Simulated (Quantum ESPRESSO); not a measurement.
# Al2CoO4: spin-resolved density of states

Aim: the densities of states of Al2CoO4 in the lowest state of several starts.

Calculated with Quantum ESPRESSO 7.5; PBE with U = 3.5 eV on Co d (ortho-atomic projectors); plane waves with GBRV 1.5 PBE potentials, no spin-orbit coupling.

## (1) The structure

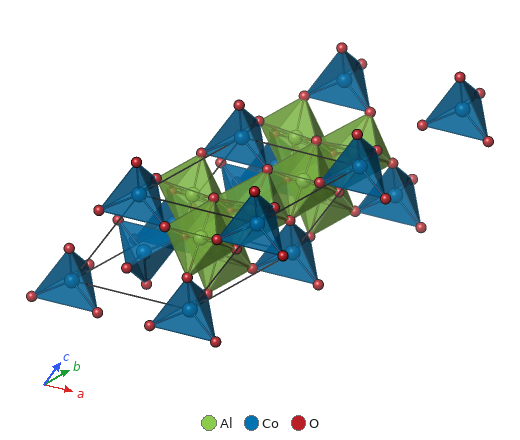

The cell as given, from a free direction (aluminium green, cobalt blue, oxygen red). 1×2×1 cells are drawn. Some periodic images of atoms are drawn too.

The cell comes from Materials Project 2023-11-01, a database of computed structures, and need not be the stable phase.

## (2) The magnetic state

This state came out lowest in a comparison of starts that is told elsewhere.

Contents of pw.in:

```
&CONTROL
  calculation = 'scf'
  prefix = 'pwscf'
  outdir = './tmp'
  pseudo_dir = './pseudo'
  disk_io = 'low'
/
&SYSTEM
  ibrav = 0
  celldm(1) = 8
  nat = 14
  ntyp = 4
  ecutwfc = 40
  ecutrho = 280
  nbnd = 67
  occupations = 'smearing'
  smearing = 'fd'
  degauss = 0.00146997
  nspin = 2
  starting_magnetization(1) = 0
  starting_magnetization(2) = 0.1765
  starting_magnetization(3) = -0.1765
  starting_magnetization(4) = 0
/
&ELECTRONS
  conv_thr = 2.8d-08
  electron_maxstep = 150
  mixing_beta = 0.3
/
ATOMIC_SPECIES
Al     26.9815 al_pbe_v1.uspp.F.UPF
Co1    58.9332 co_pbe_v1.2.uspp.F.UPF
Co2    58.9332 co_pbe_v1.2.uspp.F.UPF
O      15.9990 o_pbe_v1.2.uspp.F.UPF
CELL_PARAMETERS alat
   0.0000000000000    0.9543597934343    0.9543597934343
   0.9543597934343    0.0000000000000    0.9543597934343
   0.9543597934343    0.9543597934343    0.0000000000000
ATOMIC_POSITIONS crystal
Al      0.6250000000    0.1250000000    0.6250000000
Al      0.1250000000    0.6250000000    0.6250000000
Al      0.6250000000    0.6250000000    0.1250000000
Al      0.6250000000    0.6250000000    0.6250000000
Co1     0.0000000000    0.0000000000    0.0000000000
Co2     0.2500000000    0.2500000000    0.2500000000
O       0.3894718400    0.8315844900    0.3894718400
O       0.8605281600    0.8605281600    0.8605281600
O       0.3894718400    0.3894718400    0.8315844900
O       0.8315844900    0.3894718400    0.3894718400
O       0.4184155100    0.8605281600    0.8605281600
O       0.8605281600    0.8605281600    0.4184155100
O       0.3894718400    0.3894718400    0.3894718400
O       0.8605281600    0.4184155100    0.8605281600
K_POINTS automatic
6 6 6 0 0 0
HUBBARD {ortho-atomic}
U Co1-3d 3.5000
U Co2-3d 3.5000
```

Started as:

```
$ OMP_NUM_THREADS=1 mpirun -n 2 pw.x -nk 2 -in pw.in > pw.out
```

What it wrote:

```text
Program PWSCF v.7.5 starts

     Message from routine setup:
     using ibrav=0 with symmetry is DISCOURAGED, use correct ibrav instead

     K-points division:     npool     =       2
     Subspace diagonalization in iterative solution of the eigenvalue problem:

     bravais-lattice index     =            0
     lattice parameter (alat)  =       8.0000  a.u.
     unit-cell volume          =     890.0950 (a.u.)^3
     number of atoms/cell      =           14
     number of atomic types    =            4
     number of electrons       =        94.00
     number of Kohn-Sham states=           67
     kinetic-energy cutoff     =      40.0000  Ry
     charge density cutoff     =     280.0000  Ry
     scf convergence threshold =      2.8E-08
     mixing beta               =       0.3000
     number of iterations used =            8  plain     mixing
     Exchange-correlation= SLA  PW   PBE  PBE
                           (   1   4   3   4   0   0   0)
     Hubbard projectors: ortho-atomic
     Hubbard parameters of DFT+U (Dudarev formulation) in eV:
     U(Co1-3d) =  3.5000
     U(Co2-3d) =  3.5000

     Internal variables: lda_plus_u =T, lda_plus_u_kind = 0

     Internal variables: orbital_resolved =F, hub_pot_fix =F, apply_U = F

     celldm(1)=   8.000000  celldm(2)=   0.000000  celldm(3)=   0.000000
     celldm(4)=   0.000000  celldm(5)=   0.000000  celldm(6)=   0.000000

     crystal axes: (cart. coord. in units of alat)
               a(1) = (   0.000000   0.954360   0.954360 )
               a(2) = (   0.954360   0.000000   0.954360 )
               a(3) = (   0.954360   0.954360   0.000000 )

     reciprocal axes: (cart. coord. in units 2 pi/alat)
               b(1) = ( -0.523911  0.523911  0.523911 )
               b(2) = (  0.523911 -0.523911  0.523911 )
               b(3) = (  0.523911  0.523911 -0.523911 )

     PseudoPot. # 1 for Al read from file:
     al_pbe_v1.uspp.F.UPF
     Pseudo is Ultrasoft + core correction, Zval =  3.0

     PseudoPot. # 2 for Co read from file:
     co_pbe_v1.2.uspp.F.UPF
     Pseudo is Ultrasoft + core correction, Zval = 17.0

     PseudoPot. # 3 for Co read from file:
     co_pbe_v1.2.uspp.F.UPF
     Pseudo is Ultrasoft + core correction, Zval = 17.0

     PseudoPot. # 4 for O  read from file:
     o_pbe_v1.2.uspp.F.UPF
     Pseudo is Ultrasoft + core correction, Zval =  6.0

     atomic species   valence    mass     pseudopotential
     Al                3.00    26.98150     Al( 1.00)
     Co1              17.00    58.93320     Co( 1.00)
     Co2              17.00    58.93320     Co( 1.00)
     O                 6.00    15.99900     O ( 1.00)

     Starting magnetic structure
     atomic species   magnetization
     Al              0.000
     Co1             0.176
     Co2            -0.176
     O               0.000

     24 Sym. Ops. (no inversion) found

   Cartesian axes

     site n.     atom                  positions (alat units)
         1        Al     tau(   1) = (   0.7157698   1.1929497   0.7157698  )
         2        Al     tau(   2) = (   1.1929497   0.7157698   0.7157698  )
         3        Al     tau(   3) = (   0.7157698   0.7157698   1.1929497  )
         4        Al     tau(   4) = (   1.1929497   1.1929497   1.1929497  )
         5        Co1    tau(   5) = (   0.0000000   0.0000000   0.0000000  )
         6        Co2    tau(   6) = (   0.4771799   0.4771799   0.4771799  )
         7        O      tau(   7) = (   1.1653271   0.7433925   1.1653271  )
         8        O      tau(   8) = (   1.6425070   1.6425070   1.6425070  )
         9        O      tau(   9) = (   1.1653271   1.1653271   0.7433925  )
        10        O      tau(  10) = (   0.7433925   1.1653271   1.1653271  )
        11        O      tau(  11) = (   1.6425070   1.2205724   1.2205724  )
        12        O      tau(  12) = (   1.2205724   1.2205724   1.6425070  )
        13        O      tau(  13) = (   0.7433925   0.7433925   0.7433925  )
        14        O      tau(  14) = (   1.2205724   1.6425070   1.2205724  )

     number of k points=    16  Fermi-Dirac smearing, width (Ry)=  0.0015
                       cart. coord. in units 2pi/alat
        k(    1) = (   0.0000000   0.0000000   0.0000000), wk =   0.0046296
        k(    2) = (   0.0873186   0.0873186  -0.0873186), wk =   0.0370370
        k(    3) = (   0.1746371   0.1746371  -0.1746371), wk =   0.0370370
        k(    4) = (  -0.2619557  -0.2619557   0.2619557), wk =   0.0185185
        k(    5) = (   0.1746371   0.0000000  -0.0000000), wk =   0.0277778
        [... 11 further k-points ...]

     Dense  grid:    70481 G-vectors     FFT dimensions: (  60,  60,  60)

     Smooth grid:    30467 G-vectors     FFT dimensions: (  45,  45,  45)

     Check: negative core charge=   -0.000013
     Generating pointlists ...
     new r_m :   0.1861 (alat units)  1.4891 (a.u.) for type    1
     new r_m :   0.1902 (alat units)  1.5216 (a.u.) for type    2
     new r_m :   0.1902 (alat units)  1.5216 (a.u.) for type    3
     new r_m :   0.1861 (alat units)  1.4891 (a.u.) for type    4

     Initial potential from superposition of free atoms

     starting charge      91.9901, renormalised to      94.0000

     STARTING HUBBARD OCCUPATIONS:

     =================== HUBBARD OCCUPATIONS ===================
     ------------------------ ATOM    5 ------------------------
     Tr[ns(  5)] (up, down, total) =   5.00000  2.00000  7.00000
     Atomic magnetic moment for atom   5 =   3.00000
     [... lines left out ...]
     ------------------------ ATOM    6 ------------------------
     Tr[ns(  6)] (up, down, total) =   2.00000  5.00000  7.00000
     Atomic magnetic moment for atom   6 =  -3.00000
     [... lines left out ...]
     Number of occupied Hubbard levels =   14.0000

     Atomic wfc used for Hubbard projectors are orthogonalized

     Starting wfcs are   74 randomized atomic wfcs

     Self-consistent Calculation

     iteration #  1     ecut=    40.00 Ry     beta= 0.30
     Davidson diagonalization with overlap
     ethr =  1.00E-02,  avg # of iterations =  5.2

     =================== HUBBARD OCCUPATIONS ===================
     ------------------------ ATOM    5 ------------------------
     Tr[ns(  5)] (up, down, total) =   4.81081  1.37081  6.18162
     Atomic magnetic moment for atom   5 =   3.43999
     [... lines left out ...]
     ------------------------ ATOM    6 ------------------------
     Tr[ns(  6)] (up, down, total) =   1.37331  4.81072  6.18403
     Atomic magnetic moment for atom   6 =  -3.43741
     [... lines left out ...]
     Number of occupied Hubbard levels =   12.3657

     total energy              =    -881.40118651 Ry
     estimated scf accuracy    <       5.56187862 Ry

     total magnetization       =     0.00 Bohr mag/cell
     absolute magnetization    =     7.38 Bohr mag/cell

     iteration #  2     ecut=    40.00 Ry     beta= 0.30
     Davidson diagonalization with overlap
     ethr =  5.92E-03,  avg # of iterations =  2.0

     total energy              =    -882.79683801 Ry
     estimated scf accuracy    <       2.71504536 Ry

     total magnetization       =    -0.00 Bohr mag/cell
     absolute magnetization    =     5.87 Bohr mag/cell

     [... further iterations left out ...]

     iteration # 11     ecut=    40.00 Ry     beta= 0.30
     Davidson diagonalization with overlap
     ethr =  5.49E-10,  avg # of iterations =  2.1

     total energy              =    -883.31751303 Ry
     estimated scf accuracy    <       0.00000029 Ry

     total magnetization       =     0.00 Bohr mag/cell
     absolute magnetization    =     5.97 Bohr mag/cell

     iteration # 12     ecut=    40.00 Ry     beta= 0.30
     Davidson diagonalization with overlap
     ethr =  3.06E-10,  avg # of iterations =  2.0

     Magnetic moment per site  (integrated on atomic sphere of radius R)
     atom   1 (R=0.186)  charge=  0.4556  magn=  0.0000
     atom   2 (R=0.186)  charge=  0.4556  magn=  0.0000
     atom   3 (R=0.186)  charge=  0.4556  magn=  0.0000
     atom   4 (R=0.186)  charge=  0.4556  magn=  0.0000
     atom   5 (R=0.190)  charge= 14.2069  magn=  2.4665
     atom   6 (R=0.190)  charge= 14.2069  magn= -2.4665
     atom   7 (R=0.186)  charge=  5.4205  magn= -0.0445
     atom   8 (R=0.186)  charge=  5.4205  magn=  0.0445
     atom   9 (R=0.186)  charge=  5.4205  magn= -0.0445
     atom  10 (R=0.186)  charge=  5.4205  magn= -0.0445
     atom  11 (R=0.186)  charge=  5.4205  magn=  0.0445
     atom  12 (R=0.186)  charge=  5.4205  magn=  0.0445
     atom  13 (R=0.186)  charge=  5.4205  magn= -0.0445
     atom  14 (R=0.186)  charge=  5.4205  magn=  0.0445

     End of self-consistent calculation

     =================== HUBBARD OCCUPATIONS ===================
     ------------------------ ATOM    5 ------------------------
     Tr[ns(  5)] (up, down, total) =   4.95574  2.29565  7.25139
     Atomic magnetic moment for atom   5 =   2.66008
     [... lines left out ...]
     ------------------------ ATOM    6 ------------------------
     Tr[ns(  6)] (up, down, total) =   2.29565  4.95574  7.25139
     Atomic magnetic moment for atom   6 =  -2.66008
     [... lines left out ...]
     Number of occupied Hubbard levels =   14.5028

     [... lines left out ...]
     the Fermi energy is    10.8423 ev

!    total energy              =    -883.31751332 Ry
     estimated scf accuracy    <          5.3E-09 Ry
     smearing contrib. (-TS)   =       0.00000000 Ry
     internal energy E=F+TS    =    -883.31751332 Ry

     The total energy is F=E-TS. E is the sum of the following terms:
     one-electron contribution =    -536.68747289 Ry
     hartree contribution      =     325.44661941 Ry
     xc contribution           =    -142.74158194 Ry
     ewald contribution        =    -529.42255022 Ry
     Hubbard energy            =       0.08747232 Ry

     total magnetization       =     0.00 Bohr mag/cell
     absolute magnetization    =     5.97 Bohr mag/cell

     convergence has been achieved in  12 iterations

=------------------------------------------------------------------------------=
   JOB DONE.
=------------------------------------------------------------------------------=
```

It took 2 min on 2 MPI ranks of Arm Neoverse V2, shared host; peak memory 0.6 GiB.

Spin moment in the atom's sphere by atom:

```
atom  spin moment in the atom's sphere (μB)
 Al1                                   0.00
 Al2                                   0.00
 Al3                                   0.00
 Al4                                   0.00
 Co5                                   2.47
 Co6                                  -2.47
  O7                                  -0.04
  O8                                   0.04
  O9                                  -0.04
 O10                                  -0.04
 O11                                   0.04
 O12                                   0.04
 O13                                  -0.04
 O14                                   0.04
```

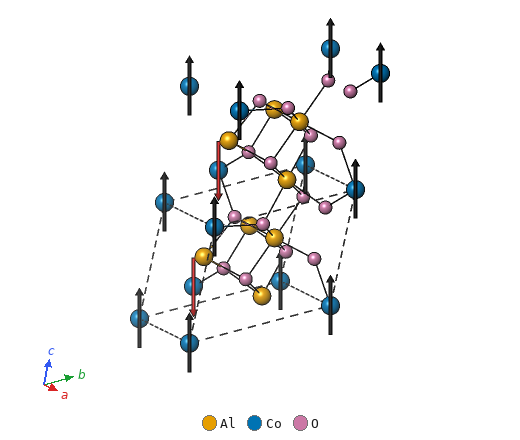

Spin moment in the atom's sphere as arrows, the longest 2.47 μB. Up and down stand for the sign. Arrows give size and sign along the axis of quantisation, drawn up and down the page. The two directions have two colours. Bonds to atoms that aren't drawn are left out. 1×1×2 cells are drawn. Some periodic images of atoms are drawn too.

Numbers from this step:

| Item | Value |
| --- | --- |
| smearing term TS | 0 eV |
| magnetization | 0 μB |
| absolute magnetization | 5.969 μB |
| final state | antiferromagnetic |

(Continued in part 2 of 2.)

[Logs and program files are shortened in this print: banners, set-up blocks, solver, clock and traceback lines can be left out without a mark of their own.]

[Logs are printed without paths, hosts, clocks, repeated set-up lines and the standing remarks that a program may print on its own settings, such as how far it seeks lower states.]

[Hosts, paths, dates, database ids (printed as entryN), source tags and the programs' standing remarks are cut or masked in the printed files.]

[Where a cell is said to come from a database of computed structures, the database is the Materials Project.]
